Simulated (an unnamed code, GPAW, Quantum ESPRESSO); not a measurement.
# Angle-resolved view of monolayer PbSnS2, part 4 of 9

Wanted: the bands by layer, the work function or ionisation potential, and valence spectra of monolayer PbSnS2.

unnamed code, Quantum ESPRESSO 7.5 and GPAW 26.7.0; DFT, PBEsol, plane-wave PAW, default files, scalar-relativistic (the session's first sound run).

So far, gap on the k-mesh (eV): step 3 (relaxing the atoms, PBEsol) 1.72; step 4 (layer-resolved bands, DOS and potential, PBEsol) 1.72; step 5 (with spin–orbit coupling, PBEsol spin-orbit) 1.48.

### Step 6. The same cell in Quantum ESPRESSO

This step: DFT, PBEsol, plane waves, ultrasoft GBRV pseudopotentials, scalar-relativistic (Quantum ESPRESSO 7.5).

The main run's cell is run in Quantum ESPRESSO, with other potentials, to see which digits hang on the program.

The input, scf.in:

```
&control
  calculation = 'scf'
  prefix = 'pes'
  outdir = './tmp'
  pseudo_dir = './pp'
  tprnfor = .true.
  tefield = .true.
  dipfield = .true.
/
&system
  ibrav = 0
  nat = 4
  ntyp = 3
  ecutwfc = 40.0
  ecutrho = 200.0
  occupations = 'smearing'
  nbnd = 28
  smearing = 'fd'
  degauss = 0.00147
  edir = 3
  emaxpos = 0.98
  eopreg = 0.04
  eamp = 0.0
/
&electrons
  conv_thr = 2.4e-08
  mixing_beta = 0.3
  electron_maxstep = 120
  mixing_mode = 'local-TF'
/
ATOMIC_SPECIES
Pb 207.2000 pb_pbesol_v1.uspp.F.UPF
S 32.0600 s_pbesol_v1.4.uspp.F.UPF
Sn 118.7100 sn_pbesol_v1.4.uspp.F.UPF
CELL_PARAMETERS angstrom
 4.176721632 0.000000000 0.000000000
 -0.004338268 4.227815371 0.000000000
 0.000000000 0.000000000 17.881688488
ATOMIC_POSITIONS crystal
Pb 0.095055685 0.823091517 0.576863465
S 0.593758263 0.356740213 0.565240951
S 0.093259776 0.871371499 0.430124239
Sn 0.595700230 0.299070242 0.422161094
K_POINTS automatic
6 6 1 0 0 0
```

Run with:

```sh
OMP_NUM_THREADS=1 mpirun -n 4 pw.x -nk 4 -in scf.in > scf.out
```

Output:

```text
Program PWSCF v.7.5 starts

     This program is part of the open-source Quantum ESPRESSO suite
     for quantum simulation of materials; please cite
         "P. Giannozzi et al., J. Phys.:Condens. Matter 21 395502 (2009);
         "P. Giannozzi et al., J. Phys.:Condens. Matter 29 465901 (2017);
         "P. Giannozzi et al., J. Chem. Phys. 152 154105 (2020);
          URL
     in publications or presentations arising from this work. More details at

     Parallel version (MPI & OpenMP), running on       4 processor cores
     Number of MPI processes:                 4
     Threads/MPI process:                     1

     MPI processes distributed on     1 nodes
     140707 MiB available memory on the printing compute node when the environment starts

     Current dimensions of program PWSCF are:
     Max number of different atomic species (ntypx) = 10
     Max number of k-points (npk) =  40000
     Max angular momentum in pseudopotentials (lmaxx) =  4
     Presently no symmetry can be used with electric field

     K-points division:     npool     =       4
     Subspace diagonalization in iterative solution of the eigenvalue problem:
     a serial algorithm will be used

     G-vector sticks info
     --------------------
     sticks:   dense  smooth     PW     G-vecs:    dense   smooth      PW
     Sum        1001     799    241               101745    72747   11811

     Using Slab Decomposition

     bravais-lattice index     =            0
     lattice parameter (alat)  =       7.8929  a.u.
     unit-cell volume          =    2130.8686 (a.u.)^3
     number of atoms/cell      =            4
     number of atomic types    =            3
     number of electrons       =        40.00
     number of Kohn-Sham states=           28
     kinetic-energy cutoff     =      40.0000  Ry
     charge density cutoff     =     200.0000  Ry
     scf convergence threshold =      2.4E-08
     mixing beta               =       0.3000
     number of iterations used =            8  local-TF  mixing
     Exchange-correlation= SLA  PW   PSX  PSC
                           (   1   4  10   8   0   0   0)

     celldm(1)=   7.892860  celldm(2)=   0.000000  celldm(3)=   0.000000
     celldm(4)=   0.000000  celldm(5)=   0.000000  celldm(6)=   0.000000

     crystal axes: (cart. coord. in units of alat)
               a(1) = (   1.000000   0.000000   0.000000 )
               a(2) = (  -0.001039   1.012233   0.000000 )
               a(3) = (   0.000000   0.000000   4.281274 )

     reciprocal axes: (cart. coord. in units 2 pi/alat)
               b(1) = (  1.000000  0.001026 -0.000000 )
               b(2) = (  0.000000  0.987915  0.000000 )
               b(3) = (  0.000000 -0.000000  0.233575 )

     PseudoPot. # 1 for Pb read from file:
     ./pp/pb_pbesol_v1.uspp.F.UPF
     Pseudo is Ultrasoft + core correction, Zval = 14.0
     Generated by new atomic code, or converted to UPF format
     Using radial grid of  899 points,  6 beta functions with:
                l(1) =   0
                l(2) =   0
                l(3) =   1
                l(4) =   1
                l(5) =   2
                l(6) =   2
     Q(r) pseudized with  6 coefficients,  rinner =    1.000   1.000   1.000
                                                       1.000   1.000

     PseudoPot. # 2 for S  read from file:
     ./pp/s_pbesol_v1.4.uspp.F.UPF
     Pseudo is Ultrasoft + core correction, Zval =  6.0
     Generated by new atomic code, or converted to UPF format
     Using radial grid of  907 points,  6 beta functions with:
                l(1) =   0
                l(2) =   0
                l(3) =   1
                l(4) =   1
                l(5) =   2
                l(6) =   2
     Q(r) pseudized with  8 coefficients,  rinner =    1.300   1.300   1.300
                                                       1.300   1.300

     PseudoPot. # 3 for Sn read from file:
     ./pp/sn_pbesol_v1.4.uspp.F.UPF
     Pseudo is Ultrasoft + core correction, Zval = 14.0
     Generated by new atomic code, or converted to UPF format
     Using radial grid of  891 points,  6 beta functions with:
                l(1) =   0
                l(2) =   0
                l(3) =   1
                l(4) =   1
                l(5) =   2
                l(6) =   2
     Q(r) pseudized with  8 coefficients,  rinner =    1.350   1.350   1.350
                                                       1.350   1.350

     atomic species   valence    mass     pseudopotential
     Pb               14.00   207.20000     Pb( 1.00)
     S                 6.00    32.06000     S ( 1.00)
     Sn               14.00   118.71000     Sn( 1.00)

     No symmetry found

   Cartesian axes

     site n.     atom                  positions (alat units)
         1        Pb     tau(   1) = (   0.0942008   0.8331604   2.4697104  )
         2        S      tau(   2) = (   0.5933877   0.3611042   2.4199512  )
         3        S      tau(   3) = (   0.0923547   0.8820310   1.8414796  )
         4        Sn     tau(   4) = (   0.5953896   0.3027288   1.8073872  )

     number of k points=    20  Fermi-Dirac smearing, width (Ry)=  0.0015
                       cart. coord. in units 2pi/alat
        k(    1) = (   0.0000000   0.0000000   0.0000000), wk =   0.0555556
        k(    2) = (   0.0000000   0.1646525   0.0000000), wk =   0.1111111
        k(    3) = (   0.0000000   0.3293050   0.0000000), wk =   0.1111111
        k(    4) = (   0.0000000  -0.4939574   0.0000000), wk =   0.0555556
        k(    5) = (   0.1666667   0.0001710   0.0000000), wk =   0.1111111
        k(    6) = (   0.1666667   0.1648235   0.0000000), wk =   0.1111111
        k(    7) = (   0.1666667   0.3294760   0.0000000), wk =   0.1111111
        k(    8) = (   0.1666667  -0.4937864   0.0000000), wk =   0.1111111
        k(    9) = (   0.1666667  -0.3291339   0.0000000), wk =   0.1111111
        k(   10) = (   0.1666667  -0.1644815   0.0000000), wk =   0.1111111
        k(   11) = (   0.3333333   0.0003420   0.0000000), wk =   0.1111111
        k(   12) = (   0.3333333   0.1649945   0.0000000), wk =   0.1111111
        k(   13) = (   0.3333333   0.3296470   0.0000000), wk =   0.1111111
        k(   14) = (   0.3333333  -0.4936154   0.0000000), wk =   0.1111111
        k(   15) = (   0.3333333  -0.3289629   0.0000000), wk =   0.1111111
        k(   16) = (   0.3333333  -0.1643104   0.0000000), wk =   0.1111111
        k(   17) = (  -0.5000000  -0.0005131   0.0000000), wk =   0.0555556
        k(   18) = (  -0.5000000   0.1641394   0.0000000), wk =   0.1111111
[...]
Dipole field          0.0007 Ry au,

        Potential amp.       -0.0471 Ry
        Total length         32.4398 bohr

     total energy              =    -370.93987098 Ry
     estimated scf accuracy    <       0.00000024 Ry

     iteration # 20     ecut=    40.00 Ry     beta= 0.30
     Davidson diagonalization with overlap
     ethr =  5.96E-10,  avg # of iterations =  7.5

     negative rho (up, down):  1.926E-02 0.000E+00

     Adding external electric field

     Computed dipole along edir(3) :
        Dipole                0.1229 Ry au,          0.3124 Debye
        Dipole field          0.0007 Ry au,

        Potential amp.       -0.0470 Ry
        Total length         32.4398 bohr

     total energy              =    -370.93987116 Ry
     estimated scf accuracy    <       0.00000009 Ry

     iteration # 21     ecut=    40.00 Ry     beta= 0.30
     Davidson diagonalization with overlap
     ethr =  2.14E-10,  avg # of iterations =  2.2

     negative rho (up, down):  1.928E-02 0.000E+00

     Adding external electric field

     Computed dipole along edir(3) :
        Dipole                0.1230 Ry au,          0.3126 Debye
        Dipole field          0.0007 Ry au,

        Potential amp.       -0.0471 Ry
        Total length         32.4398 bohr

     total energy              =    -370.93987114 Ry
     estimated scf accuracy    <       0.00000005 Ry

     iteration # 22     ecut=    40.00 Ry     beta= 0.30
     Davidson diagonalization with overlap
     ethr =  1.18E-10,  avg # of iterations =  2.4

     negative rho (up, down):  1.933E-02 0.000E+00

     Adding external electric field

     Computed dipole along edir(3) :
        Dipole                0.1234 Ry au,          0.3138 Debye
        Dipole field          0.0007 Ry au,

        Potential amp.       -0.0472 Ry
        Total length         32.4398 bohr

     End of self-consistent calculation

          k = 0.0000 0.0000 0.0000 (  9055 PWs)   bands (ev):

   -21.3403 -21.3293 -21.3220 -21.2816 -21.2804 -17.0699 -17.0090 -16.9713
   -16.9443 -16.9433 -13.7408 -12.1858  -7.6211  -5.4776  -4.0413  -3.5964
    -3.5233  -2.3449  -2.2272  -0.9320   1.2386   3.0594   3.2431   4.0255
     4.1983   4.2522   4.4393   5.2952

          k = 0.0000 0.1647 0.0000 (  9054 PWs)   bands (ev):

   -21.3387 -21.3309 -21.3193 -21.2823 -21.2806 -17.0629 -16.9998 -16.9780
   -16.9474 -16.9439 -13.5949 -12.1866  -7.9528  -5.9929  -3.9110  -3.3986
    -3.1932  -2.2228  -1.7430  -1.0424   1.4073   2.5934   3.3200   3.4244
     3.4870   4.3177   4.6260   4.6290

          k = 0.0000 0.3293 0.0000 (  9090 PWs)   bands (ev):

   -21.3365 -21.3342 -21.3131 -21.2838 -21.2807 -17.0515 -16.9913 -16.9793
   -16.9552 -16.9431 -13.1946 -12.2944  -8.4715  -6.8695  -3.4635  -2.8754
    -2.6132  -2.0203  -1.4905  -0.7182   1.1335   1.9571   2.3184   2.3671
     3.1838   3.7429   4.4354   5.1825

          k = 0.0000-0.4940 0.0000 (  9092 PWs)   bands (ev):

   -21.3359 -21.3356 -21.3097 -21.2846 -21.2807 -17.0468 -16.9979 -16.9688
   -16.9584 -16.9427 -12.7261 -12.6225  -8.6519  -7.2910  -2.9418  -2.6970
    -2.3963  -2.0921  -1.2645  -0.6409   1.0977   1.1772   2.0974   2.3044
     2.6964   3.0487   5.1712   5.4639

          k = 0.1667 0.0002 0.0000 (  9068 PWs)   bands (ev):

   -21.3370 -21.3317 -21.3205 -21.2825 -21.2802 -17.0607 -17.0002 -16.9791
   -16.9491 -16.9427 -13.5862 -12.1695  -7.9583  -6.0309  -3.9359  -3.3822
    -3.2312  -2.1502  -1.8188  -1.0239   1.4001   2.7465   3.1710   3.4273
     3.6269   4.3660   4.6127   4.6604

          k = 0.1667 0.1648 0.0000 (  9080 PWs)   bands (ev):

   -21.3361 -21.3326 -21.3183 -21.2826 -21.2809 -17.0545 -16.9930 -16.9880
[...]
3.7821   4.1392   4.3346   4.8416

          k = 0.1667 0.3295 0.0000 (  9112 PWs)   bands (ev):

[...]
3.8990   4.2139   4.6380   5.3256

          k = 0.1667-0.4938 0.0000 (  9096 PWs)   bands (ev):

[...]
3.6076   3.7174   5.3026   5.6109

          k = 0.1667-0.3291 0.0000 (  9118 PWs)   bands (ev):

[...]
3.8978   4.2118   4.6373   5.3307

          k = 0.1667-0.1645 0.0000 (  9078 PWs)   bands (ev):

[...]
3.7721   4.1199   4.3322   4.8426

          k = 0.3333 0.0003 0.0000 (  9078 PWs)   bands (ev):

[...]
3.1668   3.7561   4.4634   5.2025

          k = 0.3333 0.1650 0.0000 (  9117 PWs)   bands (ev):

[...]
3.9168   4.2791   4.6572   5.3383

          k = 0.3333 0.3296 0.0000 (  9120 PWs)   bands (ev):

[...]
3.9701   4.9002   5.1977   5.2502

          k = 0.3333-0.4936 0.0000 (  9144 PWs)   bands (ev):

[...]
4.7735   4.8309   5.2390   5.3777

          k = 0.3333-0.3290 0.0000 (  9118 PWs)   bands (ev):

[...]
3.9721   4.8970   5.2011   5.2478

          k = 0.3333-0.1643 0.0000 (  9113 PWs)   bands (ev):

[...]
3.9160   4.2764   4.6563   5.3436

          k =-0.5000-0.0005 0.0000 (  9092 PWs)   bands (ev):

[...]
2.7525   2.9958   5.1996   5.5144

          k =-0.5000 0.1641 0.0000 (  9118 PWs)   bands (ev):

[...]
-16.9609 -16.9431 -12.5533 -12.5050  -8.4937  -7.3087  -3.4845  -3.4088
    -2.6630  -2.6110  -1.7415  -1.2025   1.5872   1.6758   2.9205   3.0349
     3.5941   3.6835   5.3088   5.6520

          k =-0.5000 0.3288 0.0000 (  9108 PWs)   bands (ev):

   -21.3498 -21.3198 -21.3116 -21.2866 -21.2795 -17.0710 -17.0217 -16.9598
   -16.9520 -16.9430 -12.3515 -12.3302  -8.0984  -6.8839  -4.6216  -4.5594
    -3.2029  -3.1786  -2.3092  -2.0007   2.7464   2.8334   3.7881   3.9053
     4.8301   4.8758   5.2604   5.3161

          k =-0.5000-0.4945 0.0000 (  9140 PWs)   bands (ev):

   -21.3533 -21.3188 -21.3088 -21.2865 -21.2801 -17.0918 -17.0177 -16.9588
   -16.9541 -16.9351 -12.2694 -12.2110  -7.8240  -6.5844  -5.1712  -5.0027
    -3.7263  -3.6840  -2.2754  -2.0864   3.2829   3.3218   4.1113   4.1590
     4.7356   4.7956   5.6289   5.6984

     the Fermi energy is    -0.1066 ev

!    total energy              =    -370.93987109 Ry
     estimated scf accuracy    <       0.00000002 Ry
     smearing contrib. (-TS)   =      -0.00000000 Ry
     internal energy E=F+TS    =    -370.93987109 Ry

     The total energy is F=E-TS. E is the sum of the following terms:
     one-electron contribution =   -1045.40480686 Ry
     hartree contribution      =     535.72174604 Ry
     xc contribution           =    -122.20491422 Ry
     ewald contribution        =     260.94801409 Ry
     electric field correction =       0.00008986 Ry

     convergence has been achieved in  22 iterations

     negative rho (up, down):  1.933E-02 0.000E+00

     Forces acting on atoms (cartesian axes, Ry/au):

     atom    1 type  1   force =    -0.00004928   -0.00013488   -0.00033395
     atom    2 type  2   force =     0.00004958   -0.00035633    0.00128754
     atom    3 type  2   force =     0.00014826   -0.00027336   -0.00049058
     atom    4 type  3   force =    -0.00014856    0.00076457   -0.00046302

     Total force =     0.001754     Total SCF correction =     0.000299
     SCF correction compared to forces is large: reduce conv_thr to get better values

     XML data file, charge density, pseudopotentials, collected wavefunctions

     Called by init_run:

     Called by electrons:

     Called by c_bands:

     Called by *egterg:

     Called by h_psi:

     General routines

     Parallel routines

=------------------------------------------------------------------------------=
   JOB DONE.
=------------------------------------------------------------------------------=
```

Hardware: 4 MPI ranks of Intel Xeon 6975P-C (Granite Rapids), shared host.

Numbers from this step:

| Property | Result |
| --- | --- |
| free energy | -5046.8941 eV |
| Fermi energy | -0.1066 eV |
| gap on the k-mesh | 1.711 eV |

### Step 7. Quantum ESPRESSO: planar potential

pp.x writes the bare plus Hartree potential and average.x takes its planar mean, whose flat part in the vacuum is the vacuum level.

The input, pp.in:

```
&inputpp
  prefix = 'pes'
  outdir = './tmp'
  filplot = 'v.dat'
  plot_num = 11
/
```

The input, average.in:

```
1
v.dat
1.0
400
3
3.779
```

Run with:

```sh
OMP_NUM_THREADS=1 pp.x -in pp.in > pp.out
OMP_NUM_THREADS=1 average.x < average.in > average.out
```

Output:

```text
[banner, memory and clock lines left out]
Program POST-PROC v.7.5 starts

          URL

     ./tmp/pes.save/

     IMPORTANT: XC functional enforced from input :
     Exchange-correlation= PBESOL
                           (   1   4  10   8   0   0   0)
     Any further DFT definition will be discarded
     Please, verify this is what you really want

     G-vector sticks info

     Check: negative core charge=   -0.000004

     negative rho (up, down):  1.933E-02 0.000E+00

     Adding external electric field

     Computed dipole along edir(3) :
        Dipole                0.1234 Ry au,          0.3138 Debye
        Dipole field          0.0007 Ry au,

        Potential amp.       -0.0472 Ry
        Total length         32.4398 bohr

     Calling punch_plot, plot_num =  11

     Adding external electric field

     Computed dipole along edir(3) :
        Dipole                0.1234 Ry au,          0.3138 Debye
        Dipole field          0.0007 Ry au,

        Potential amp.       -0.0472 Ry
        Total length         32.4398 bohr

     Writing data to file  v.dat
     Message from routine chdens:
     namelist plot not found or invalid, exiting
```

This step gave:

| Item | Value |
| --- | --- |
| ionisation potential, upper face | 4.279 eV |
| upper vacuum level less the lowest empty level (Kohn–Sham affinity) | 2.567 eV |
| ionisation potential, lower face | 4.948 eV |

From the valence-band maximum. Planar mean, electrostatic potential against z:

```
z (Å)  planar mean, electrostatic potential (eV)
    0                                       4.61
    1                                       4.95
    2                                       4.95
    3                                       4.95
    4                                       4.95
    5                                       4.92
    6                                       4.38
    7                                      -4.34
    8                                      -10.3
    9                                       2.34
   10                                      -14.3
   11                                      -2.48
   12                                       3.93
   13                                       4.26
   14                                       4.28
   15                                       4.28
   16                                       4.28
   17                                       4.28
```

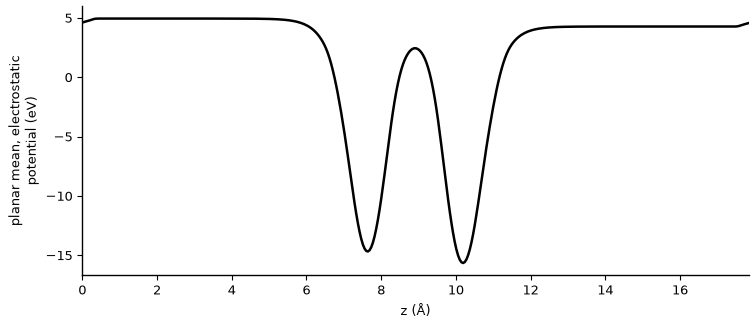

Planar mean, electrostatic potential, plotted against z.

(Part 4 of 9 ends here.)

[Logs are printed without paths, hosts, clocks, repeated set-up lines and the standing remarks that a program may print on its own settings, such as how far it seeks lower states.]

[Hosts, paths, dates, database ids (printed as entryN), source tags and the programs' standing remarks are cut or masked in the printed files.]

[Maps of the electrostatic potential energy from the unnamed code leave out the sawtooth potential of an applied field or a dipole correction, so their vacuum need not be flat; work functions include it.]
